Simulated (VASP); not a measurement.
# The band structure of TiSe

TiSe, hexagonal, space group P6₃/mmc (No. 194), a = 3.651 Å and c = 6.382 Å. These bands were calculated in VASP with the PBEsol functional (10 × 10 × 5 k-points). Zero is the Fermi level.

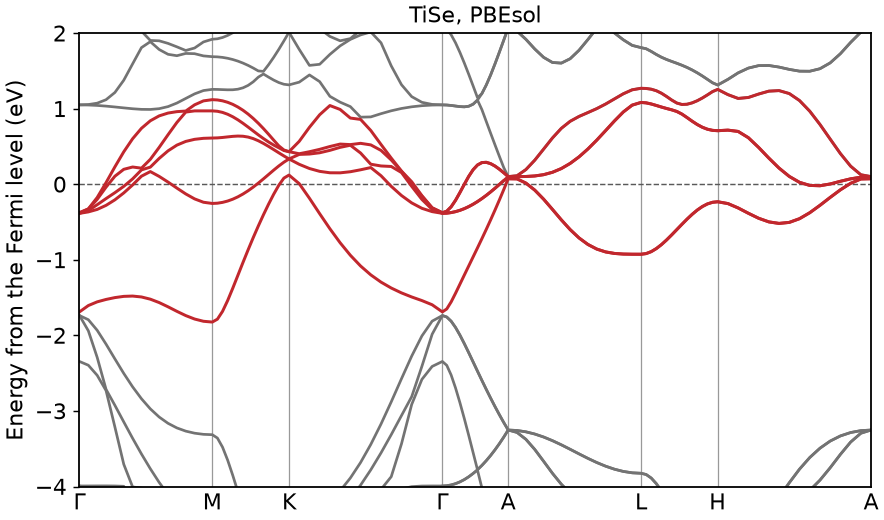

There is no gap: five bands pass through the Fermi level on the path. The lowest of them runs from −1.82 eV at M to 0.12 eV at K. Another, higher up, runs from −0.92 eV at L to 0.34 eV at K. The run leaves out spin–orbit coupling, which splits some of these bands by up to a few tenths of an eV.

The run (VASP, SCF and bands, PBEsol, TiSe, 4 atoms, k-mesh 10×10×5, cutoff 400 eV) took 23 s on 4 MPI ranks of Intel Xeon 6975P-C (Granite Rapids), shared host.
